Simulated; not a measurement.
# Band structures of MoS₂ and WS₂

MoS₂ and WS₂ in single layers of one structure, both from an r²SCAN calculation with spin–orbit coupling by the program. They differ in one element alone, Mo and W, which stand in one column of the periodic table. Each panel has its zero at its own valence-band top.

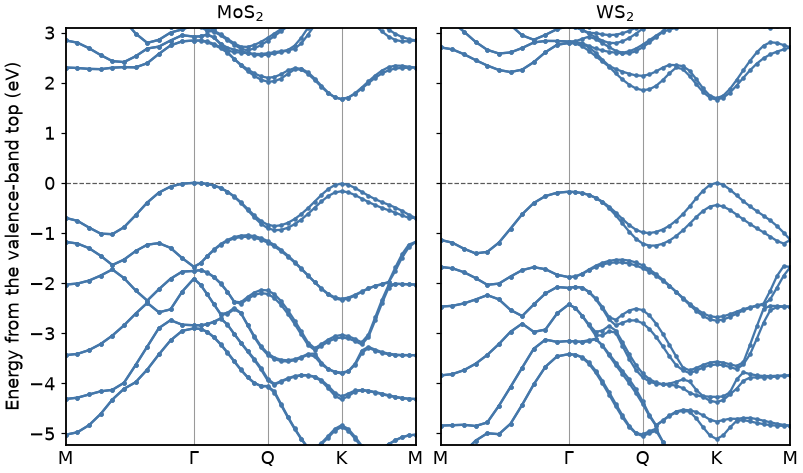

| compound | a (Å) | gap on the path (eV) | kind | valence top | conduction bottom |
| --- | --- | --- | --- | --- | --- |
| MoS₂ | 3.18 | 1.67 | indirect | Γ | K |
| WS₂ | 3.18 | 1.66 | direct | K | K |

From MoS₂ to WS₂ the gap falls, from 1.67 to 1.66 eV. MoS₂ is indirect and WS₂ is direct. Spin–orbit coupling is included.

Measured cost of the runs behind these results (SCF, fields at the nuclei and bands, r2SCAN, spin-orbit, 3 atoms, k-mesh 12×12×1, cutoff 500 eV), on shared hosts:

| formula | hardware | wall time |
| --- | --- | --- |
| MoS2 | 4 threads of Arm Neoverse V2 | 42 s |
| WS2 | 4 threads of Arm Neoverse N1 | 94 s |
